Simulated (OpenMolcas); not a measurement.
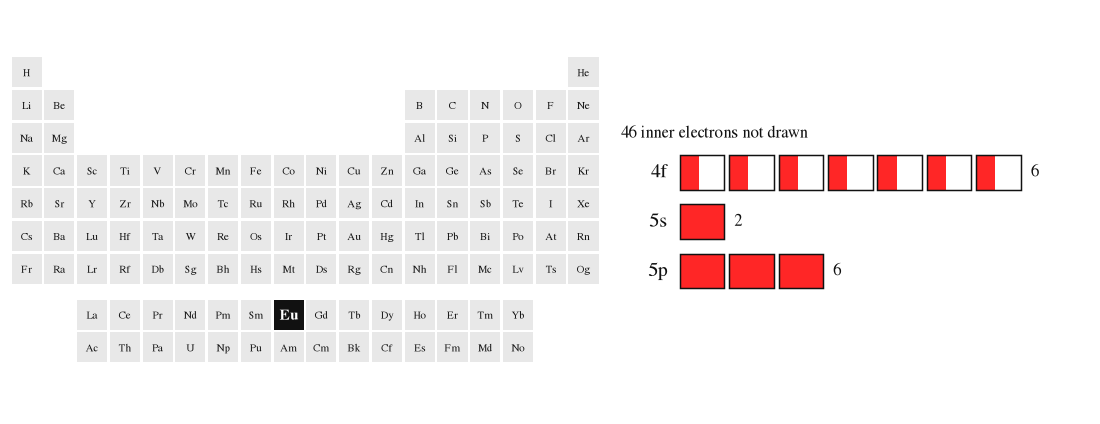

Left, the place of europium in the periodic table; right, the outer shells of the leading configuration of the lowest level: a box for each of the 2l + 1 orbitals, shaded by the share of the shell that is filled, with the electron count at the right.

**Multiconfigurational calculation: Eu³⁺ (part 1 of 2)**

- system: Eu³⁺, among 8 point charges of −0.5 e at 2.85 Å, cube (Oh), whose field is part of the energies.
- method: state-averaged CASSCF, active space 6 electrons in the shell 4f, basis ANO-RCC-VDZP, DKH2 scalar Hamiltonian, spin-orbit coupling by RASSI with atomic mean-field integrals (OpenMolcas)

## Input
```
&GATEWAY
Coord
1

Eu 0.0 0.0 0.0
Basis=ANO-RCC-VDZP
Group=XYZ
NoMove
AngMom=0.0 0.0 0.0
AMFI
XField
4 Angstrom 0
1.645448 1.645448 1.645448 -0.500000
1.645448 1.645448 -1.645448 -0.500000
1.645448 -1.645448 1.645448 -0.500000
1.645448 -1.645448 -1.645448 -0.500000
&SEWARD
&RASSCF
FileOrb=start.orb
Symmetry=1
Spin=7
nActEl=6 0 0
Inactive=15 12
Ras2=0 7
CIRoot=7 7 1
SDav=7
CIMx=300
Iter=120 100
PrWF=0.3
OrbListing=Nothing
MaxOrb=0
>>> COPY $Project.JobIph JOB001
&RASSCF
FileOrb=start.orb
Symmetry=1
Spin=5
nActEl=6 0 0
Inactive=15 12
Ras2=0 7
CIRoot=140 140 1
SDav=140
CIMx=300
Iter=120 100
PrWF=0.3
OrbListing=Nothing
MaxOrb=0
CIOnly
>>> COPY $Project.JobIph JOB002
&RASSCF
FileOrb=start.orb
Symmetry=1
Spin=3
nActEl=6 0 0
Inactive=15 12
Ras2=0 7
CIRoot=162 162 1
SDav=588
CIMx=300
Iter=120 100
PrWF=0.3
OrbListing=Nothing
MaxOrb=0
CIOnly
>>> COPY $Project.JobIph JOB003
&RASSI
NrOfJobIphs=3 7 77 3
1 2 3 4 5 6 7
1 2 3 4 5 6 7 8 9 10 11 12 13 14 15 16 17 18 19 20 21 22 23 24 25 26 27
28 29 30 31 32 33 34 35 36 37 38 39 40 41 42 43 44 45 46 47 48 49 50 51
52 53 54 55 56 57 58 59 60 61 62 63 64 65 66 67 68 69 70 71 72 73 74 75
76 77
1 2 3
IphNames
JOB001
JOB002
JOB003
EJob
SpinOrbit
DIPRint=1.0
SOCoupling=1000.0
Subsets=2
Property=9
'ANGMOM' 1 'ANGMOM' 2 'ANGMOM' 3 'MLTPL  1' 1 'MLTPL  1' 2 'MLTPL  1' 3
'AMFI' 1 'AMFI' 2 'AMFI' 3
SOProperty=3
'ANGMOM' 1 'ANGMOM' 2 'ANGMOM' 3
```

The file start.orb holds starting orbitals from an earlier step. A driver script formed the levels outside the program, from RASSI's spin-orbit matrix and the active-space energies, averaged over the components of each term or state.

Hardware: 1 CPU thread, shared host.

Run as:
```bash
OMP_NUM_THREADS=1 MOLCAS_MEM=2252 MOLCAS_PROJECT=a pymolcas a.inp > a.log  # once for each step of the input, in one work folder
```

## Log (extracts)
```
--- SEWARD ---
Basis set label: EU.ANO-RCC...7S6P4D2F1G.

      Electronic valence basis set:
      ------------------
      Associated Effective Charge  63.000000 au
      Associated Actual Charge     63.000000 au
      Nuclear Model: Point charge

      Shell  nPrim  nBasis  Cartesian Spherical Contaminant
         s      25       7        X
         p      22       6        X
         d      15       4                 X
         f      11       2                 X
         g       4       1                 X
                  Relativistic Douglas-Kroll-Hess integrals:
                    - DKH order of Hamiltonian: 2
                    - DKH order of Properties : 0
                  Atomic mean-field integrals
--- RASSCF ---
Wave function specifications:
      -----------------------------

      Number of closed shell electrons          54
      Number of electrons in active shells       6
      Max number of holes in RAS1 space          0
      Max nr of electrons in RAS3 space          0
      Number of inactive orbitals               27
      Number of active orbitals                  7
      Number of secondary orbitals              34
      Spin quantum number                      3.0
      State symmetry                             1
Orbital specifications:
      -----------------------

      Symmetry species                           1   2
                                                ag  au
      Frozen orbitals                            0   0
      Inactive orbitals                         15  12
      Active orbitals                            0   7
      RAS1 orbitals                              0   0
      RAS2 orbitals                              0   7
      RAS3 orbitals                              0   0
      Secondary orbitals                        21  13
      Deleted orbitals                           0   0
      Number of basis functions                 36  32
      Number of CSFs                             7
      Number of root(s) required                 7
      Iter CI   SX   CI       RASSCF       Energy    max ROT     max BLB   max BLB  Level Ln srch  Step   QN
          iter iter root      energy       change     param      element    value   shift minimum  type update
 Nr of preliminary CI iterations:   1
      Total energies have been shifted. Add               -10000.00 au
        1   1    7    0  -835.59493815    0.00E+00  -9.30E-02   10  23 2 -2.94E-01*  0.00   0.00    SX    NO
        2   1    7    0  -835.70234324   -1.07E-01* -7.48E-02   14  27 1 -1.48E-01*  0.18   0.00    SX    NO
        3   1    7    0  -835.72810840   -2.58E-02* -5.52E-02    9  25 2  1.07E-01*  0.00   0.00    SX    NO
        4   1    7    0  -835.73746213   -9.35E-03* -4.50E-02   10  23 2  8.16E-02*  0.11   0.00    SX    NO
        5   1    7    0  -835.74371138   -6.25E-03* -1.79E-02    9  25 2  6.52E-02*  0.00   0.56    LS   YES
        6   1    7    0  -835.75463201   -1.09E-02* -2.26E-03    9  25 2  7.08E-03*  0.00   1.11    QN   YES
        7   1    6    0  -835.75474128   -1.09E-04*  5.05E-04   11  24 2  3.43E-04*  0.01   0.96    QN   YES
        8   1    5    0  -835.75474149   -2.08E-07* -2.56E-04   16  22 2  1.84E-04*  0.01   0.63    QN   YES
        9   1    5    0  -835.75474164   -1.53E-07*  1.25E-05   10  23 2 -2.78E-05   0.01   0.93    QN   YES
       10   1    4    0  -835.75474164   -2.63E-09  -1.27E-06   11  24 2  4.83E-06   0.01   0.90    QN   YES
      Convergence after 10 iterations
       11   1    4    0  -835.75474164   -3.82E-11  -1.27E-06   16  22 2  7.68E-08   0.01   0.90    QN   YES
      Natural orbitals and occupation numbers for root  1
      sym 2:   1.000000   0.000000   1.000000   1.000000   1.000000   1.000000   1.000000
      Natural orbitals and occupation numbers for root  2
      sym 2:   1.000000   1.000000  -0.000000   1.000000   1.000000   1.000000   1.000000
      Natural orbitals and occupation numbers for root  3
      sym 2:   1.000000   1.000000   1.000000   1.000000   0.000000   1.000000   1.000000
::    RASSCF root number  1 Total energy: -10835.75502203
::    RASSCF root number  2 Total energy: -10835.75474008
::    RASSCF root number  3 Total energy: -10835.75474008
::    RASSCF root number  4 Total energy: -10835.75474008
::    RASSCF root number  5 Total energy: -10835.75464974
::    RASSCF root number  6 Total energy: -10835.75464974
::    RASSCF root number  7 Total energy: -10835.75464974
--- RASSCF ---
Wave function specifications:
      -----------------------------

      Number of closed shell electrons          54
      Number of electrons in active shells       6
      Max number of holes in RAS1 space          0
      Max nr of electrons in RAS3 space          0
      Number of inactive orbitals               27
      Number of active orbitals                  7
      Number of secondary orbitals              34
      Spin quantum number                      2.0
      State symmetry                             1
Orbital specifications:
      -----------------------

      Symmetry species                           1   2
                                                ag  au
      Frozen orbitals                            0   0
      Inactive orbitals                         15  12
      Active orbitals                            0   7
      RAS1 orbitals                              0   0
      RAS2 orbitals                              0   7
      RAS3 orbitals                              0   0
      Secondary orbitals                        21  13
      Deleted orbitals                           0   0
      Number of basis functions                 36  32
      Number of CSFs                           140
      Number of root(s) required               140
      Iter CI   SX   CI       RASSCF       Energy    max ROT     max BLB   max BLB  Level Ln srch  Step   QN
          iter iter root      energy       change     param      element    value   shift minimum  type update
 Nr of preliminary CI iterations:   1
        1   1    0    0-10835.53147499    0.00E+00   0.00E+00   16  29 2 -1.73E-02*  0.00   0.00    SX    NO
      Natural orbitals and occupation numbers for root  1
      sym 2:   0.817115   0.816108   0.951108   0.951116   0.821046   0.815536   0.827970
      Natural orbitals and occupation numbers for root  2
      sym 2:   0.924727   0.778459   0.778554   0.816108   0.910817   0.909151   0.882185
      Natural orbitals and occupation numbers for root  3
      sym 2:   0.779807   0.874418   0.892845   0.928568   0.924485   0.819834   0.780042
::    RASSCF root number  1 Total energy: -10835.64418652
::    RASSCF root number  2 Total energy: -10835.64418652
::    RASSCF root number  3 Total energy: -10835.64414140
::    RASSCF root number  4 Total energy: -10835.64414140
::    RASSCF root number  5 Total energy: -10835.64414140
::    RASSCF root number  6 Total energy: -10835.62839162
::    RASSCF root number  7 Total energy: -10835.62839041
::    RASSCF root number  8 Total energy: -10835.62839041
::    RASSCF root number  9 Total energy: -10835.62839041
::    RASSCF root number 10 Total energy: -10835.62838978
::    RASSCF root number 11 Total energy: -10835.62838978
::    RASSCF root number 12 Total energy: -10835.62820128
::    RASSCF root number 13 Total energy: -10835.62820128
::    RASSCF root number 14 Total energy: -10835.62820128
::    RASSCF root number 15 Total energy: -10835.62817774
::    RASSCF root number 16 Total energy: -10835.62817774
::    RASSCF root number 17 Total energy: -10835.62817774
::    RASSCF root number 18 Total energy: -10835.62811888
::    RASSCF root number 19 Total energy: -10835.62811888
::    RASSCF root number 20 Total energy: -10835.62810804
::    RASSCF root number 21 Total energy: -10835.62810804
::    RASSCF root number 22 Total energy: -10835.62810804
::    RASSCF root number 23 Total energy: -10835.62250837
::    RASSCF root number 24 Total energy: -10835.62250837
::    RASSCF root number 25 Total energy: -10835.62250837
::    RASSCF root number 26 Total energy: -10835.62244443
::    RASSCF root number 27 Total energy: -10835.62244443
::    RASSCF root number 28 Total energy: -10835.62240548
::    RASSCF root number 29 Total energy: -10835.62240548
::    RASSCF root number 30 Total energy: -10835.62240548
--- RASSCF ---
Wave function specifications:
      -----------------------------

      Number of closed shell electrons          54
      Number of electrons in active shells       6
      Max number of holes in RAS1 space          0
      Max nr of electrons in RAS3 space          0
      Number of inactive orbitals               27
      Number of active orbitals                  7
      Number of secondary orbitals              34
      Spin quantum number                      1.0
      State symmetry                             1
Orbital specifications:
      -----------------------

      Symmetry species                           1   2
                                                ag  au
      Frozen orbitals                            0   0
      Inactive orbitals                         15  12
      Active orbitals                            0   7
      RAS1 orbitals                              0   0
      RAS2 orbitals                              0   7
      RAS3 orbitals                              0   0
      Secondary orbitals                        21  13
      Deleted orbitals                           0   0
      Number of basis functions                 36  32
      Number of CSFs                           588
      Number of root(s) required               162
      Iter CI   SX   CI       RASSCF       Energy    max ROT     max BLB   max BLB  Level Ln srch  Step   QN
          iter iter root      energy       change     param      element    value   shift minimum  type update
 Nr of preliminary CI iterations:   1
        1   1    0    0-10835.52390967    0.00E+00   0.00E+00   16  29 2 -1.85E-02*  0.00   0.00    SX    NO
      Natural orbitals and occupation numbers for root  1
      sym 2:   0.865392   0.848335   0.854949   0.852228   0.858589   0.858010   0.862498
      Natural orbitals and occupation numbers for root  2
      sym 2:   0.859445   0.849218   0.855246   0.863759   0.864864   0.856119   0.851349
      Natural orbitals and occupation numbers for root  3
      sym 2:   0.852686   0.847868   0.865589   0.862096   0.857392   0.855978   0.858390
::    RASSCF root number  1 Total energy: -10835.55076424
::    RASSCF root number  2 Total energy: -10835.55076424
::    RASSCF root number  3 Total energy: -10835.55076424
::    RASSCF root number  4 Total energy: -10835.54533944
::    RASSCF root number  5 Total energy: -10835.54533944
::    RASSCF root number  6 Total energy: -10835.54533944
::    RASSCF root number  7 Total energy: -10835.54532855
::    RASSCF root number  8 Total energy: -10835.54532855
::    RASSCF root number  9 Total energy: -10835.54532512
::    RASSCF root number 10 Total energy: -10835.54532512
::    RASSCF root number 11 Total energy: -10835.54532512
::    RASSCF root number 12 Total energy: -10835.54532217
::    RASSCF root number 13 Total energy: -10835.54531172
::    RASSCF root number 14 Total energy: -10835.54531172
::    RASSCF root number 15 Total energy: -10835.54531172
::    RASSCF root number 16 Total energy: -10835.54527485
::    RASSCF root number 17 Total energy: -10835.54527485
::    RASSCF root number 18 Total energy: -10835.54527485
::    RASSCF root number 19 Total energy: -10835.54527407
::    RASSCF root number 20 Total energy: -10835.54527407
::    RASSCF root number 21 Total energy: -10835.54523787
::    RASSCF root number 22 Total energy: -10835.54523787
::    RASSCF root number 23 Total energy: -10835.54523787
::    RASSCF root number 24 Total energy: -10835.54523565
::    RASSCF root number 25 Total energy: -10835.54523565
::    RASSCF root number 26 Total energy: -10835.54523565
::    RASSCF root number 27 Total energy: -10835.54101015
::    RASSCF root number 28 Total energy: -10835.54101015
::    RASSCF root number 29 Total energy: -10835.54101015
::    RASSCF root number 30 Total energy: -10835.54099853
```

(Continued in part 2.) Outcome of the run: converged.

Run time: the OpenMolcas run behind this needed 54 s on one thread (processor not recorded).
